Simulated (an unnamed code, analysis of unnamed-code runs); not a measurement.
# The substitutional impurity Ag_Sr in SrO (Fm-3m) at charge −1, part 2 of 2

One charge state (−1) of a substitutional impurity in SrO (Fm-3m), run in a cell of 64 host atoms with 1 Sr taken out and 1 Ag put in.

unnamed code; plane-wave PAW DFT, PBE; relaxation and single points of a defect supercell at fixed charge in a uniform background.

So far: Set-up; Relaxation, PBE.

### Step 3. Single point on the relaxed structure

Level of this step: plane-wave PAW DFT, PBE; single point of a charged defect supercell on the structure relaxed with PBE (unnamed code).

Defect states can disperse in a cell of this size, so the energy is taken again at a 2×2×2 shifted mesh, on the relaxed structure. This run also reports how far each state near the gap is spread.

The sampling is now a 2×2×2 shifted mesh.

The input, qm1.point/input.yaml:

```yaml
crystal:
  checkpoint: "../qm1.relax_smeared.run"
  host: checkpoint
total_charge: -1
basis:
  ecutwfc: 420
  xc_grid: 2
hamiltonian:
  xc: pbe
kpoints:
  mp_grid: { grid: [2, 2, 2], shift: [0.5, 0.5, 0.5] }
scf:
  occupations: { method: fermi_dirac, width: 0.01 }
  max_iter: 60
output:
  forces: true
  eigenvalues: true
  charged_corrections:
    epsilon: 3.79
    static_epsilon: 20.96
    defect_position: [0.5, 0.5, 0.5]
  eigenstates: { localisation: true }
  populations: true
  band_densities: [{ bands: [v1, v1] }, { bands: [c1, c1] }]
  write_density: true
  write_potential: true
  volumetric_format: npy
checkpoint:
  read: "../qm1.relax_smeared.run"
  write: "../qm1.point.run"
  compress: false
  write_wavefunctions: false
  write_every: 100000
```

Run with:

```console
> dft run input.yaml --threads 4 --pin off --max-ram 14131MiB --backend cpu --events-out ev --progress --plain --runs-dir out
```

Numbers of over 12 decimals in the logs are rounded to 6 here.

The log of the run:

```text
[...]
crystal.checkpoint: the structure is that of <dir>, a `relax` run, at its step 6: its result, under pbe at a charge of -1 e; 64 atoms read, 0 with a starting moment; crystal.structure_sha256 for this input is
[...]
Crystal: 64 atoms, lattice volume = 1121.441 Å³
Basis set: ecut = 420 eV, 21975 PW (Γ), exchange–correlation on 144×144×144 points (8 copies of the dense FFT grid, shifted against one another)
Bands: 325, of which v1, the nominal top of the filled ones, is band 261 counted from 1 (260 counted from 0)
Symmetry: 1 space group operations
[...]
k-points: 4 of 8 (time reversal used)
[...]
Stability of the state it starts from, as read at its close in the unpolarized treatment: not read negative (Ritz values of 1 − χ₀K, real part plus size of imaginary part, from 0.96 to 3.7, by its mixing steps under no symmetry)
[...]
SCF iter   8: F=-135700.743618 eV  HF=-135700.743618 eV  |F-HF|=1.97e-8  |Δ(HF+E_count)|=   1.59e-8  Δρ=2.01e-6  dr2=3.20e-8  ethr=1.92e-11  ⟨swp⟩=21.5  Hψ=12125  notcnv=0
SCF 1 converged in 8 iterations: F = -135700.743618 eV  dr2 = 3.20e-8
[...]
SCF converged after 8 iterations
Free energy (F): -135700.743618 eV
[...]
Internal energy: -135700.743618 eV  (E = F + TS)
E sigma→0 (E₀):  -135700.743618 eV
Fermi energy:    9.518130 eV
[...]
--- Forces (eV/Å), atoms counted from 1 ---
  atom   1  Sr     0.00001794    -0.00004157     0.00120587
  atom   2  Sr    -0.00038032    -0.01506441    -0.01289300
  [... 28 atoms left out ...]
  atom  31  O      0.03843970    -0.00000186     0.00065586
  [... 2 atoms left out ...]
  atom  34  Sr     0.00122943    -0.04261033    -0.04180079
  [... 9 atoms left out ...]
  atom  44  Sr     0.04168282    -0.04313486     0.00062245
  [... 1 atom left out ...]
  atom  46  O      0.00003817     0.03865882     0.00088278
  [... 4 atoms left out ...]
  atom  51  Sr     0.04124128    -0.00068687    -0.04216109
  [... 1 atom left out ...]
  atom  53  O     -0.00088837    -0.00128845     0.03696004
  [... 3 atoms left out ...]
  atom  57  Ag    -0.00046168    -0.00133642     0.00094086
  [... 3 atoms left out ...]
  atom  61  O      0.00035113     0.00009496    -0.03959694
  atom  62  O      0.00052107    -0.03571544    -0.00014778
  atom  63  O     -0.03780992    -0.00145765     0.00131627
  [... 1 atom left out ...]
  max |Σ_I F_I| component: 9.86e-6 eV/Å
--- Charged-cell corrections in eV (Makov–Payne, q = -1.000 e, ε = 3.790 of the electrons, 20.960 with the ions) ---
[...]
E_corr1          = +0.518794  (monopole, q²α_M/2εL)
  F Makov-Payne    = n/a  (the rows are of the electrons' constant alone; dft place-levels tells what screens the charge)
[...]
--- Band table (eV) ---
[...]
[... further k-points left out ...]
--- Löwdin populations: 64 sites ---
  site symbol       q [e]
     0     Sr      8.3564
     1     Sr      8.3568
  [... 28 atoms left out ...]
    30      O      7.3040
  [... 2 atoms left out ...]
    33     Sr      8.3556
  [... 9 atoms left out ...]
    43     Sr      8.3556
  [... 1 atom left out ...]
    45      O      7.3043
  [... 4 atoms left out ...]
    50     Sr      8.3556
  [... 1 atom left out ...]
    52      O      7.3035
  [... 3 atoms left out ...]
    56     Ag     18.5498
  [... 3 atoms left out ...]
    60      O      7.3044
    61      O      7.3035
    62      O      7.3038
  [... 1 atom left out ...]
  spilling = 0.018590 (of n_electrons = 522.000000)
--- Band densities, each state counted as filled ---
  window                                       electrons  max residual (eV)  cut levels
  bands: [v1, v1]                               2.000000             1.6e-9           4
  bands: [c1, c1]                               2.000000             2.9e-4           0
```

The job ended after 1.8 min (4 threads of Arm Neoverse V2, shared host; peak memory 6 GiB; 7.2 min of CPU time).

In the SCF lines HF is the Harris–Foulkes energy and dr2 the Hartree energy of the density residual, in eV; the loop may stop once dr2 is under the threshold and the program's other checks hold. Hψ counts applications of the Hamiltonian.

Under PBE at a 2×2×2 shifted mesh the largest force component on this structure is 0.05 eV/Å.

From eigenstates.tsv, first k-point; energies on the run's zero. The participation number counts the atoms that a state is spread over, of 64; bands count from 0.

| spin | band | energy (eV) | occupation | participation | largest share on | share |
| --- | --- | --- | --- | --- | --- | --- |
| both | 255 | 7.352 | 2.00 | 26.8 | O23 | 0.05 |
| both | 256 | 7.363 | 2.00 | 20.0 | O38 | 0.06 |
| both | 257 | 7.412 | 2.00 | 25.9 | O23 | 0.06 |
| both | 258 | 7.412 | 2.00 | 25.9 | O47 | 0.07 |
| both | 259 | 7.916 | 2.00 | 5.6 | Ag57 | 0.27 |
| both | 260 | 7.916 | 2.00 | 5.6 | Ag57 | 0.27 |
| both | 261 | 11.113 | 0.00 | 7.3 | Ag57 | 0.33 |
| both | 262 | 11.475 | 0.00 | 57.7 | Sr1 | 0.03 |
| both | 263 | 11.483 | 0.00 | 56.5 | Sr1 | 0.03 |
| both | 264 | 11.483 | 0.00 | 56.5 | Sr1 | 0.03 |
| both | 265 | 11.978 | 0.00 | 56.9 | Sr42 | 0.02 |

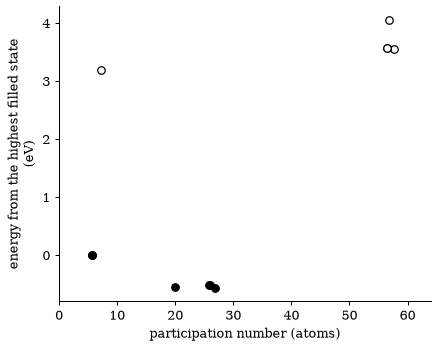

States next to the filling edge at the first k-point: energy against spread. Filled marks are occupied, open marks empty.

Under PBE at the first k-point of a 2×2×2 shifted mesh, the highest filled state is spread over 6 of 64 atoms, and the lowest empty one, 3.20 eV above it, is spread over 7 of 64 atoms.

Valence electrons by atom (Löwdin), nearest atoms first, with the excess over far atoms of the same element, which can also hold differences between inequivalent host sites (the log counts sites from 0):

| atom | distance from the centre (Å) | electrons | excess |
| --- | --- | --- | --- |
| Ag57 | 0.01 | 18.550 | - |
| O53 | 2.71 | 7.303 | -0.038 |
| O63 | 2.71 | 7.304 | -0.037 |
| O46 | 2.72 | 7.304 | -0.037 |
| O62 | 2.72 | 7.303 | -0.038 |
| O31 | 2.72 | 7.304 | -0.037 |
| O61 | 2.72 | 7.304 | -0.037 |
| Sr34 | 3.60 | 8.356 | -0.001 |

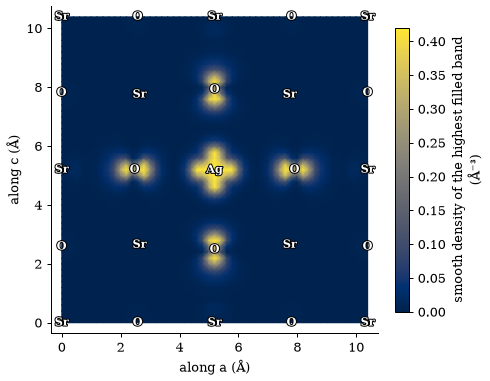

Smooth density of the highest filled band in the ac plane at fractional y = 0.500, through the centre, with atoms of Sr and O and Ag within 0.45 Å of it.

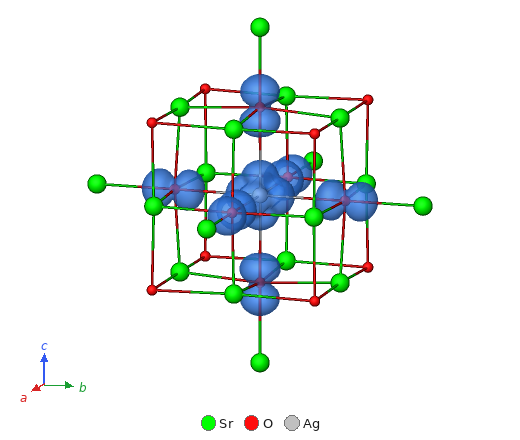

Surface of smooth density of the highest filled band = 0.03 Å⁻³, which holds about 70 % of the integral of its size. Atoms within 5.5 Å of the centre are drawn.

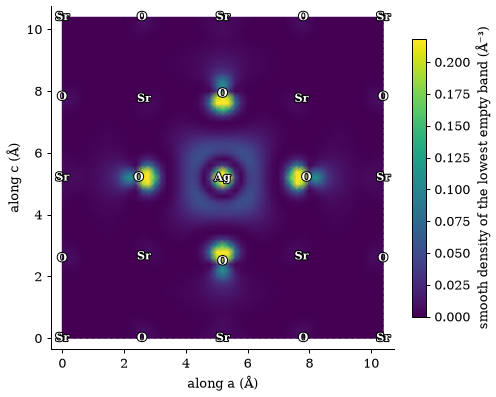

Smooth density of the lowest empty band in the ac plane at fractional y = 0.500, through the centre, with atoms of Sr and O and Ag within 0.45 Å of it.

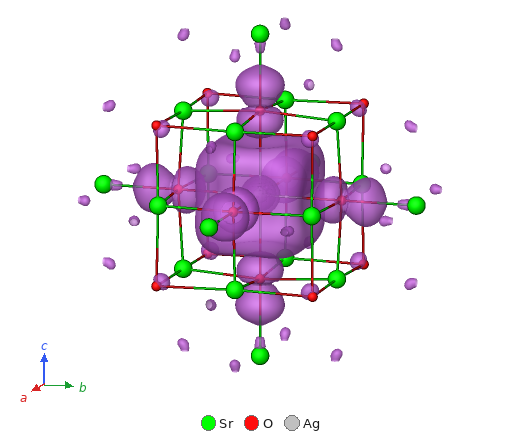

Surface of smooth density of the lowest empty band = 0.0062 Å⁻³, which holds about 70 % of the integral of its size. Atoms within 5.5 Å of the centre are drawn.

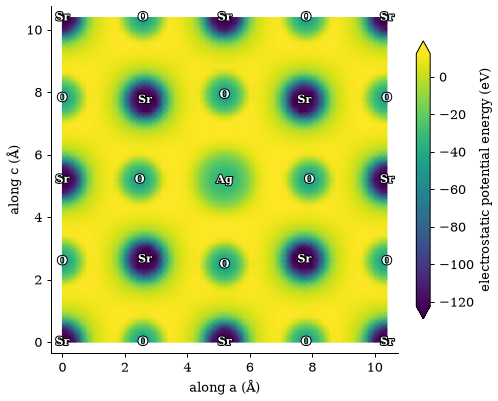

Electrostatic potential energy in the ac plane at fractional y = 0.500, through the centre, with atoms of Sr and O and Ag within 0.45 Å of it. With pseudopotentials it is smooth inside the atoms' cores, unlike the true potential.

From the caveats of place-levels on the PBE run of this state at a 2×2×2 shifted mesh, each cut to its opening words:

- charge −1: how wide its charge is, is not read beside other atoms or cores, and a band state would take no correction

### Step 4. Results

```json
{
 "charge": "−1",
 "total moment": "none, the run has no spin polarisation",
 "energy gained in the first finished relaxation of this state as set up": "1.17 eV, from the randomly displaced start",
 "largest displacement from the ideal sites": "0.12 Å",
 "neighbours of Ag57": "O 2.71, O 2.71, O 2.71, O 2.72, O 2.72, O 2.72 Å",
 "move of Ag57 off its site": "0.01 Å",
 "highest filled state at the first k-point": "spread over 6 of 64 atoms",
 "lowest empty state at the first k-point": "3.20 eV above it, spread over 7 of 64 atoms"
}
```

At charge −1 the cell relaxes by 1.17 eV from its start (a figure that depends in part on that start) in its first finished relaxation; after the last one (PBE) atoms stand up to 0.12 Å from the ideal sites; at the first k-point the highest filled state is spread over 6 of 64 atoms and the lowest empty one lies 3.20 eV above it. place-levels (PBE) holds charge −1 at 0 μB, and puts (0/−1) at 0.09 eV above the valence top, with a gap of 3.33 eV. The energy fell by 1.170 eV from the randomly displaced start; against the sites as typed, O61 ends farthest off, by 0.12 Å, once the mean shift is taken out. Against a neutral run at the same places, place-levels reads the difference in charge as wide (2.06 Å where it is widest against the cell, wide from 1.80 Å); the carrier so read can be that of either run. What this leaves open: PBE makes the gap too small and tends to spread out bound carriers; spin–orbit coupling, which can matter with heavy atoms, is left out.

[Logs are printed without paths, hosts, clocks, repeated set-up lines and the standing remarks that a program may print on its own settings, such as how far it seeks lower states.]

[Hosts, paths, dates, database ids (printed as entryN), source tags and the programs' standing remarks are cut or masked in the printed files.]

[A defect's name tells the site on which it was built; relaxed atoms can leave that site.]

[For some hosts the program warned that the k-mesh of the response run may be too coarse for force constants and the static dielectric constant; such warnings are not shown here.]
